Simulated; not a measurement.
# GaCo: a two-dimensional strain map

The task, for GaCo: map the energy over biaxial and axial strain.

Computed with an electronic-structure code (DFT PBE, scalar-relativistic, plane waves, PAW, unless a step's input says otherwise).

1 further run of the same task is left out (it didn't finish).

## (1) The structure to begin with

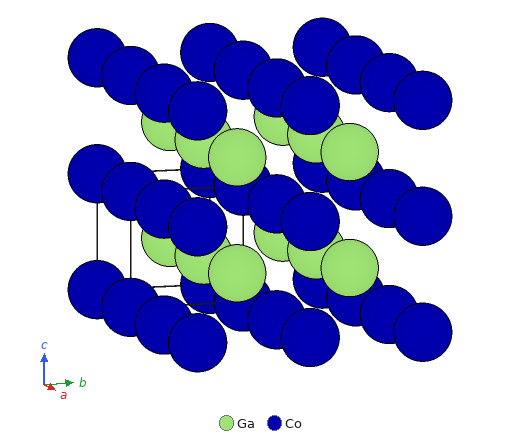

The starting structure, seen slightly off an axis (gallium green, cobalt blue). 3×2×2 cells are drawn. Atoms on the faces are drawn again on the opposite ones.

Coordinates:

```cif
data_structure
_symmetry_space_group_name_H-M 'Pm-3m'
_symmetry_Int_Tables_number 221
_cell_length_a 2.8831
_cell_length_b 2.8831
_cell_length_c 2.8831
_cell_angle_alpha 90.000
_cell_angle_beta 90.000
_cell_angle_gamma 90.000
_cell_volume 23.97
loop_
_atom_site_label
_atom_site_type_symbol
_atom_site_symmetry_multiplicity
_atom_site_Wyckoff_symbol
_atom_site_fract_x
_atom_site_fract_y
_atom_site_fract_z
_atom_site_occupancy
Ga1 Ga 1 b 0.50000 0.50000 0.50000 1
Co1 Co 1 a 0.00000 0.00000 0.00000 1
```

The structure comes from the Crystallography Open Database.

## (2) Quick check of gap, pressure and forces

The input, input.yaml:

```yaml
crystal:
  lattice:
    - [2.8831, 0.0, 0.0]
    - [0.0, 2.8831, 0.0]
    - [0.0, 0.0, 2.8831]
  atoms:
    - { symbol: Ga, position: [0.5, 0.5, 0.5] }
    - { symbol: Co, position: [0.0, 0.0, 0.0], spin: 3.0 }
basis:
  ecutwfc: 420
kpoints:
  mp_grid: { grid: [6, 6, 6] }
hamiltonian:
  xc: pbe
scf:
  occupations: { method: gaussian, width: 0.1 }
  lower_state_search: "off"
output:
  forces: true
  stress: true
  eigenvalues: true
  populations: true
magnetization:
  spin_polarized: true
```

On the command line:

```bash
> dft run input.yaml --threads 1 --pin off --max-ram 1228MiB --backend cpu --events-out ev --progress --plain --runs-dir out
```

Log, shortened:

```text
Warning: RAYON_NUM_THREADS=1 ignored (pool sized by the plan → 1); use --threads N
[...]
Pseudopotentials: kind: paw
Pseudopotential: Ga, paw, valence charge 13, recommended cutoff 420 eV (normal), Ga.paw
Pseudopotential: Co, paw, valence charge 17, recommended cutoff 420 eV (normal), Co.paw
Functional definition: PBE
[...]
Crystal: 2 atoms, lattice volume = 23.965 Å³
Basis set: ecut = 420 eV, 461 PW (Γ), exchange–correlation on 40×40×40 points (8 copies of the dense FFT grid, shifted against one another)
Bands: 21, of which v1, the nominal top of the filled ones, is band 15 counted from 1 (14 counted from 0)
Symmetry: 48 space group operations
Space group: Pm-3m (ITA 221), of the structure as read, at distance tolerance 2.9e-5 Å
Magnetic group: BNS 221.92 (UNI 1594), of the structure as read, at distance tolerance 2.9e-5 Å
k-points: 20 of 216
[...]
Starting moments: Σ|m| = 3 μB on 1 of 2 sites
[...]
SCF iter   1: F=—  HF=-8909.385674 eV  |F-HF|=—  |Δ(HF+E_count)|=         —  Δρ=1.96e-1 (↑9.89e-2 ↓1.96e-1)  dr2=2.99e0  dr2_m=4.63e0  M=1.116 μB ∫|m|=1.395 μB  β_m=0.30  ethr=3.10e-3  ⟨swp⟩=5.8  Hψ=3601  notcnv=0
[...]
spin-set hold released at iteration 2 (the charge has settled, or the pull on large starting moments outlasts its swing): the magnetisation degrees of freedom join the quasi-Newton model from the next iteration; the mixer history was flushed
[...]
SCF iter  13: F=-8909.695367 eV  HF=-8909.695367 eV  |F-HF|=9.09e-11  |Δ(HF+E_count)|=   2.27e-9  Δρ=1.70e-6 (↑8.59e-7 ↓1.70e-6)  dr2=1.93e-10  dr2_m=3.42e-10  M=0.246 μB ∫|m|=0.342 μB  ethr=8.15e-11  ⟨swp⟩=2.0  Hψ=2512  notcnv=0
[...]
SCF converged after 13 iterations
Magnetization: 0.2461 μB (15.1231 up, 14.8769 down)
Absolute magnetization: 0.3418 μB (∫|ρ↑−ρ↓|, with the PAW one-centre terms)
Spin contamination: 0.0060 ħ² per cell (⟨S²⟩ above its minimum at these occupations)
Per-site moments (μB) at R_I (Å): [(-0.014377267451560769, 1.0299456096810027), (0.2921059070165361, 1.0299456096810027)]
Free energy (F): -8909.695367 eV
[...]
E sigma→0 (E₀):  -8909.692246 eV
Entropy (-TS):   -0.006244 eV (-3.122 meV/atom)
Fermi energy:    16.694690 eV
[...]
--- Forces (eV/Å), atoms counted from 1 ---
  atom   1  Ga     0.00000000    -0.00000000    -0.00000000
  atom   2  Co    -0.00000000     0.00000000    -0.00000000
[...]
--- Stress (GPa, compression-positive) ---
       -0.041784       0.000000       0.000000
        0.000000      -0.041784       0.000000
        0.000000       0.000000      -0.041784
  P = ⅓ Tr σ = -0.0418 GPa (-0.418 kbar)
--- Band table (eV; the first three rows and the last of 40) ---
  k-point 0 ↑: bands = ["-78.0579", "-41.3613", "-41.3613", "-41.3613", "1.6653", "1.6653", "2.0084", "2.0084", "2.0084", "4.7545", "14.0579", "14.0579", "15.9752", "15.9752", "15.9752", "21.9713", "21.9713", "21.9713", "27.7000", "27.7000", "29.1620"]
[...]
--- Löwdin populations: 2 sites ---
  site symbol       q [e]    m [muB]
     0     Ga     13.3956    -0.0328
     1     Co     16.4780     0.2887
  spilling = 0.004214 (of n_electrons = 30.000000)
```

It took 1.5 s on 1 thread of an x86-64 CPU, shared host; peak memory 0.34 GiB.

Site by site:

```
atom  moment in the atom's sphere (μB)  Löwdin electrons
 Ga1                             -0.01             13.40
 Co2                              0.29             16.48
```

The cell is taken as given, not relaxed at this level.

## (3) The undisturbed cell

The input, input.yaml:

```yaml
crystal:
  lattice:
    - [2.8831, 0.0, 0.0]
    - [0.0, 2.8831, 0.0]
    - [0.0, 0.0, 2.8831]
  atoms:
    - { symbol: Ga, position: [0.5, 0.5, 0.5] }
    - { symbol: Co, position: [0.0, 0.0, 0.0], spin: 0.32 }
basis:
  ecutwfc: 420
kpoints:
  mp_grid: { grid: [16, 16, 16] }
hamiltonian:
  xc: pbe
scf:
  occupations: { method: gaussian, width: 0.15 }
output:
  forces: true
  stress: true
  eigenvalues: true
  populations: true
magnetization:
  spin_polarized: true
```

On the command line:

```bash
> dft run input.yaml --threads 1 --pin off --max-ram 1228MiB --backend cpu --events-out ev --progress --plain --runs-dir out
```

Log, shortened:

```text
Warning: RAYON_NUM_THREADS=1 ignored (pool sized by the plan → 1); use --threads N
[...]
[... 4 set-up lines as earlier in the session ...]
[...]
Crystal: 2 atoms, lattice volume = 23.965 Å³
Basis set: ecut = 420 eV, 461 PW (Γ), exchange–correlation on 40×40×40 points (8 copies of the dense FFT grid, shifted against one another)
Bands: 20, of which v1, the nominal top of the filled ones, is band 15 counted from 1 (14 counted from 0)
[... 2 set-up lines as earlier in the session ...]
Magnetic group: BNS 221.92 (UNI 1594), of the structure as read, at distance tolerance 2.9e-5 Å
k-points: 165 of 4096
[...]
Starting moments: Σ|m| = 0.32 μB on 1 of 2 sites
[...]
Free energy (F): -8909.689201 eV
[...]
E sigma→0 (E₀):  -8909.681997 eV
Entropy (-TS):   -0.014408 eV (-7.204 meV/atom)
Fermi energy:    16.797655 eV
[...]
--- Forces (eV/Å), atoms counted from 1 ---
  atom   1  Ga     0.00000000     0.00000000    -0.00000000
  atom   2  Co    -0.00000000    -0.00000000     0.00000000
[...]
--- Stress (GPa, compression-positive) ---
       -0.228371       0.000000       0.000000
       -0.000000      -0.228371       0.000000
        0.000000       0.000000      -0.228371
  P = ⅓ Tr σ = -0.2284 GPa (-2.284 kbar)
--- Band table (eV; the first three rows and the last of 330) ---
  k-point 0 ↑: bands = ["-77.8982", "-41.2057", "-41.2057", "-41.2057", "1.6553", "1.6553", "1.9984", "1.9984", "1.9984", "4.7408", "14.2235", "14.2235", "16.0593", "16.0593", "16.0593", "21.9596", "21.9596", "21.9596", "27.7379", "27.7379"]
[...]
--- Löwdin populations: 2 sites ---
  site symbol       q [e]    m [muB]
     0     Ga     13.3881    -0.0050
     1     Co     16.4848     0.0678
  spilling = 0.004237 (of n_electrons = 30.000000)
```

Run time: 12 s. Hardware: 1 thread of an x86-64 CPU, shared host; peak memory 0.47 GiB.

Site by site:

```
atom  moment in the atom's sphere (μB)  Löwdin electrons
 Ga1                              0.00             13.39
 Co2                              0.07             16.48
```

Reference values: F = -8909.6892 eV; pressure -0.23 GPa; largest force 0.000 eV/Å; gap on the mesh none (metal).

## (4) Setting up a two-dimensional strain map

The cell is strained by p along both x and y and by q along z, with fractional coordinates fixed.

## (5) p = -0.080, q = -0.080

input.yaml, as its differences from that of step 3:

```diff
@@ -2,5 +2,5 @@
   lattice:
-    - [2.8831, 0.0, 0.0]
-    - [0.0, 2.8831, 0.0]
-    - [0.0, 0.0, 2.8831]
+    - [2.652452, 0.0, 0.0]
+    - [0.0, 2.652452, 0.0]
+    - [0.0, 0.0, 2.652452]
   atoms:
```

On the command line:

```bash
> dft run input.yaml --threads 1 --pin off --max-ram 1228MiB --backend cpu --events-out ev --progress --plain --runs-dir out
```

Log, shortened:

```text
Warning: RAYON_NUM_THREADS=1 ignored (pool sized by the plan → 1); use --threads N
[...]
[... 4 set-up lines as earlier in the session ...]
[...]
Crystal: 2 atoms, lattice volume = 18.661 Å³
Basis set: ecut = 420 eV, 365 PW (Γ), exchange–correlation on 36×36×36 points (8 copies of the dense FFT grid, shifted against one another)
Bands: 20, of which v1, the nominal top of the filled ones, is band 15 counted from 1 (14 counted from 0)
[... 1 set-up line as earlier in the session ...]
Space group: Pm-3m (ITA 221), of the structure as read, at distance tolerance 2.7e-5 Å
Magnetic group: BNS 221.92 (UNI 1594), of the structure as read, at distance tolerance 2.7e-5 Å
k-points: 165 of 4096
[...]
Starting moments: Σ|m| = 0.32 μB on 1 of 2 sites
[...]
WARN: the starting moments were not kept: the SCF closed with an absolute magnetisation of 1.9e-6 μB, where they sum to 0.32 μB in size (1 site). That is at most 0.1 of that sum. Measured as dr2_m measures the in/out step, that magnetisation stands 8.4e-12 eV from none, at or under the [...]
Spin contamination: 0.0000 ħ² per cell (⟨S²⟩ above its minimum at these occupations)
Per-site moments (μB) at R_I (Å): [(6.873458665252473e-8, 0.9475499609065221), (-1.6627286991061512e-6, 0.9475499609065221)]
Free energy (F): -8908.666826 eV
[...]
E sigma→0 (E₀):  -8908.661990 eV
Entropy (-TS):   -0.009671 eV (-4.836 meV/atom)
Fermi energy:    22.651429 eV
[...]
--- Forces (eV/Å), atoms counted from 1 ---
  atom   1  Ga     0.00000000    -0.00000000    -0.00000000
  atom   2  Co    -0.00000000     0.00000000     0.00000000
[...]
--- Stress (GPa, compression-positive) ---
       78.546529       0.000000       0.000000
       -0.000000      78.546529       0.000000
       -0.000000       0.000000      78.546529
  P = ⅓ Tr σ = 78.5465 GPa (785.465 kbar)
--- Band table (eV; the first three rows and the last of 330) ---
  k-point 0 ↑: bands = ["-72.4607", "-35.7768", "-35.7768", "-35.7768", "6.7036", "6.7036", "7.3811", "7.3811", "7.3811", "8.2681", "19.0026", "19.0026", "21.5898", "21.5898", "21.5898", "28.7390", "28.7390", "28.7390", "35.3323", "35.3323"]
[...]
--- Löwdin populations: 2 sites ---
  site symbol       q [e]    m [muB]
     0     Ga     13.3124     0.0000
     1     Co     16.5581    -0.0000
  spilling = 0.004316 (of n_electrons = 30.000000)
```

It took 7.6 s on 1 thread of an x86-64 CPU, shared host; peak memory 0.45 GiB.

Site by site:

```
atom  Löwdin electrons
 Ga1             13.31
 Co2             16.56
```

## (6) At p = -0.080, q = 0.000

input.yaml, as its differences from that of step 5:

```diff
@@ -4,3 +4,3 @@
     - [0.0, 2.652452, 0.0]
-    - [0.0, 0.0, 2.652452]
+    - [0.0, 0.0, 2.8831]
   atoms:
```

On the command line:

```bash
> dft run input.yaml --threads 1 --pin off --max-ram 1228MiB --backend cpu --events-out ev --progress --plain --runs-dir out
```

Log, shortened:

```text
Warning: RAYON_NUM_THREADS=1 ignored (pool sized by the plan → 1); use --threads N
[...]
[... 4 set-up lines as earlier in the session ...]
[...]
Crystal: 2 atoms, lattice volume = 20.284 Å³
Basis set: ecut = 420 eV, 397 PW (Γ), exchange–correlation on 36×36×40 points (8 copies of the dense FFT grid, shifted against one another)
Bands: 20, of which v1, the nominal top of the filled ones, is band 15 counted from 1 (14 counted from 0)
Symmetry: 16 space group operations
Space group: P4/mmm (ITA 123), of the structure as read, at distance tolerance 2.7e-5 Å
Magnetic group: BNS 123.339 (UNI 999), of the structure as read, at distance tolerance 2.7e-5 Å
k-points: 405 of 4096
[...]
Starting moments: Σ|m| = 0.32 μB on 1 of 2 sites
[...]
WARN: the starting moments were not kept: the SCF closed with an absolute magnetisation of 1.0e-6 μB, where they sum to 0.32 μB in size (1 site). That is at most 0.1 of that sum. Measured as dr2_m measures the in/out step, that magnetisation stands 1.0e-12 eV from none, at or under the [...]
Spin contamination: 0.0000 ħ² per cell (⟨S²⟩ above its minimum at these occupations)
Per-site moments (μB) at R_I (Å): [(-2.9585985269877213e-8, 0.9757885385213805), (3.959028609458252e-7, 0.9757885385213805)]
Free energy (F): -8909.249609 eV
[...]
E sigma→0 (E₀):  -8909.244663 eV
Entropy (-TS):   -0.009892 eV (-4.946 meV/atom)
Fermi energy:    20.377144 eV
[...]
--- Forces (eV/Å), atoms counted from 1 ---
  atom   1  Ga     0.00000000     0.00000000     0.00000000
  atom   2  Co     0.00000000     0.00000000     0.00000000
[...]
--- Stress (GPa, compression-positive) ---
       45.323214       0.000000       0.000000
        0.000000      45.323214       0.000000
        0.000000       0.000000      39.739960
  P = ⅓ Tr σ = 43.4621 GPa (434.621 kbar)
--- Band table (eV; the first three rows and the last of 810) ---
  k-point 0 ↑: bands = ["-74.3841", "-37.7194", "-37.6807", "-37.6807", "4.8461", "4.9465", "5.4411", "5.4411", "5.4962", "6.9686", "17.2840", "17.2962", "19.5621", "19.5621", "19.7987", "24.1938", "27.4297", "27.4297", "31.4404", "33.2919"]
[...]
--- Löwdin populations: 2 sites ---
  site symbol       q [e]    m [muB]
     0     Ga     13.3399    -0.0000
     1     Co     16.5339     0.0000
  spilling = 0.004209 (of n_electrons = 30.000000)
```

It took 19 s on 1 thread of an x86-64 CPU, shared host; peak memory 0.57 GiB.

## (7) Point p = -0.080, q = 0.080

input.yaml, as its differences from that of step 6:

```diff
@@ -4,3 +4,3 @@
     - [0.0, 2.652452, 0.0]
-    - [0.0, 0.0, 2.8831]
+    - [0.0, 0.0, 3.113748]
   atoms:
```

On the command line:

```bash
> dft run input.yaml --threads 1 --pin off --max-ram 1228MiB --backend cpu --events-out ev --progress --plain --runs-dir out
```

Log, shortened:

```text
Warning: RAYON_NUM_THREADS=1 ignored (pool sized by the plan → 1); use --threads N
[...]
[... 4 set-up lines as earlier in the session ...]
[...]
Crystal: 2 atoms, lattice volume = 21.907 Å³
Basis set: ecut = 420 eV, 431 PW (Γ), exchange–correlation on 36×36×48 points (8 copies of the dense FFT grid, shifted against one another)
Bands: 20, of which v1, the nominal top of the filled ones, is band 15 counted from 1 (14 counted from 0)
[... 1 set-up line as earlier in the session ...]
Space group: P4/mmm (ITA 123), of the structure as read, at distance tolerance 2.8e-5 Å
Magnetic group: BNS 123.339 (UNI 999), of the structure as read, at distance tolerance 2.8e-5 Å
k-points: 405 of 4096
[...]
Starting moments: Σ|m| = 0.32 μB on 1 of 2 sites
[...]
WARN: the starting moments were not kept: the SCF closed with an absolute magnetisation of 1.0e-6 μB, where they sum to 0.32 μB in size (1 site). That is at most 0.1 of that sum. Measured as dr2_m measures the in/out step, that magnetisation stands 2.1e-12 eV from none, at or under the [...]
Spin contamination: 0.0000 ħ² per cell (⟨S²⟩ above its minimum at these occupations)
Per-site moments (μB) at R_I (Å): [(-4.117349920637303e-8, 1.0054857751505373), (8.264748018652593e-7, 1.0054857751505373)]
Free energy (F): -8909.515450 eV
[...]
E sigma→0 (E₀):  -8909.510612 eV
Entropy (-TS):   -0.009677 eV (-4.839 meV/atom)
Fermi energy:    18.455217 eV
[...]
--- Forces (eV/Å), atoms counted from 1 ---
  atom   1  Ga     0.00000000     0.00000000     0.00000000
  atom   2  Co     0.00000000     0.00000000     0.00000000
[...]
--- Stress (GPa, compression-positive) ---
       23.293236       0.000000       0.000000
        0.000000      23.293236       0.000000
        0.000000       0.000000      14.385252
  P = ⅓ Tr σ = 20.3239 GPa (203.239 kbar)
--- Band table (eV; the first three rows and the last of 810) ---
  k-point 0 ↑: bands = ["-76.0266", "-39.3815", "-39.2997", "-39.2997", "3.2007", "3.3610", "3.7596", "3.7596", "3.8312", "5.8550", "15.7443", "15.8432", "17.8766", "17.8766", "18.2739", "20.5965", "26.3082", "26.3082", "27.6118", "31.5623"]
[...]
--- Löwdin populations: 2 sites ---
  site symbol       q [e]    m [muB]
     0     Ga     13.3637    -0.0000
     1     Co     16.5134     0.0000
  spilling = 0.004098 (of n_electrons = 30.000000)
```

It took 21 s on 1 thread of an x86-64 CPU, shared host; peak memory 0.58 GiB.

## (8) p = 0.000, q = -0.080

input.yaml, as its differences from that of step 7:

```diff
@@ -2,5 +2,5 @@
   lattice:
-    - [2.652452, 0.0, 0.0]
-    - [0.0, 2.652452, 0.0]
-    - [0.0, 0.0, 3.113748]
+    - [2.8831, 0.0, 0.0]
+    - [0.0, 2.8831, 0.0]
+    - [0.0, 0.0, 2.652452]
   atoms:
```

On the command line:

```bash
> dft run input.yaml --threads 1 --pin off --max-ram 1228MiB --backend cpu --events-out ev --progress --plain --runs-dir out
```

Log, shortened:

```text
[...]
the search or the solves at the SCF's close seem to have found levels that the self-consistency loop had missed (the run counts 2). By its estimate they hold under 1e-12 electrons; where the run keeps them, the occupations were computed again with them
SCF converged after 13 iterations
Magnetization: 0.1763 μB (15.0882 up, 14.9118 down)
Absolute magnetization: 0.2175 μB (∫|ρ↑−ρ↓|, with the PAW one-centre terms)
Spin contamination: 0.0052 ħ² per cell (⟨S²⟩ above its minimum at these occupations)
Per-site moments (μB) at R_I (Å): [(-0.00604296503926217, 1.003232582906592), (0.1952014422450573, 1.003232582906592)]
Free energy (F): -8909.550479 eV
[...]
E sigma→0 (E₀):  -8909.544600 eV
Entropy (-TS):   -0.011760 eV (-5.880 meV/atom)
Fermi energy:    18.478030 eV
[...]
--- Forces (eV/Å), atoms counted from 1 ---
  atom   1  Ga     0.00000000     0.00000000     0.00000000
  atom   2  Co    -0.00000000     0.00000000     0.00000000
[...]
--- Stress (GPa, compression-positive) ---
       14.186777       0.000000       0.000000
        0.000000      14.186777       0.000000
        0.000000       0.000000      26.906268
  P = ⅓ Tr σ = 18.4266 GPa (184.266 kbar)
--- Band table (eV; the first three rows and the last of 810) ---
  k-point 0 ↑: bands = ["-76.3006", "-39.6460", "-39.6460", "-39.5234", "3.1572", "3.2814", "3.6339", "3.6898", "3.6898", "5.8004", "15.5642", "15.6148", "17.5594", "17.8367", "17.8367", "23.0130", "23.0130", "26.2679", "29.3911", "29.7996"]
[...]
--- Löwdin populations: 2 sites ---
  site symbol       q [e]    m [muB]
     0     Ga     13.3685    -0.0110
     1     Co     16.5057     0.1925
  spilling = 0.004192 (of n_electrons = 30.000000)
```

Wall time 27 s (1 thread of an x86-64 CPU, shared host); peak memory 0.58 GiB.

## (9) At p = 0.000, q = 0.080

input.yaml, as its differences from that of step 8:

```diff
@@ -4,3 +4,3 @@
     - [0.0, 2.8831, 0.0]
-    - [0.0, 0.0, 2.652452]
+    - [0.0, 0.0, 3.113748]
   atoms:
```

On the command line:

```bash
> dft run input.yaml --threads 1 --pin off --max-ram 1228MiB --backend cpu --events-out ev --progress --plain --runs-dir out
```

Log, shortened:

```text
Warning: RAYON_NUM_THREADS=1 ignored (pool sized by the plan → 1); use --threads N
[...]
[... 4 set-up lines as earlier in the session ...]
[...]
Crystal: 2 atoms, lattice volume = 25.882 Å³
Basis set: ecut = 420 eV, 487 PW (Γ), exchange–correlation on 40×40×48 points (8 copies of the dense FFT grid, shifted against one another)
Bands: 20, of which v1, the nominal top of the filled ones, is band 15 counted from 1 (14 counted from 0)
[... 1 set-up line as earlier in the session ...]
Space group: P4/mmm (ITA 123), of the structure as read, at distance tolerance 3.0e-5 Å
Magnetic group: BNS 123.339 (UNI 999), of the structure as read, at distance tolerance 3.0e-5 Å
k-points: 405 of 4096
[...]
Starting moments: Σ|m| = 0.32 μB on 1 of 2 sites
[...]
Free energy (F): -8909.606367 eV
[...]
E sigma→0 (E₀):  -8909.600025 eV
Entropy (-TS):   -0.012684 eV (-6.342 meV/atom)
Fermi energy:    15.191740 eV
[...]
--- Forces (eV/Å), atoms counted from 1 ---
  atom   1  Ga     0.00000000     0.00000000     0.00000000
  atom   2  Co    -0.00000000    -0.00000000     0.00000000
[...]
--- Stress (GPa, compression-positive) ---
      -10.411524       0.000000       0.000000
        0.000000     -10.411524       0.000000
        0.000000       0.000000     -12.744001
  P = ⅓ Tr σ = -11.1890 GPa (-111.890 kbar)
--- Band table (eV; the first three rows and the last of 810) ---
  k-point 0 ↑: bands = ["-79.3711", "-42.7222", "-42.6518", "-42.6518", "0.2135", "0.2822", "0.5267", "0.5267", "0.5499", "3.8379", "12.8539", "12.9456", "14.5458", "14.5458", "14.6998", "18.5612", "21.0556", "21.0556", "24.3640", "26.2926"]
[...]
--- Löwdin populations: 2 sites ---
  site symbol       q [e]    m [muB]
     0     Ga     13.4057    -0.0139
     1     Co     16.4684     0.1634
  spilling = 0.004197 (of n_electrons = 30.000000)
```

It took 31 s on 1 thread of an x86-64 CPU, shared host; peak memory 0.62 GiB.

[end of part 1 of 2]
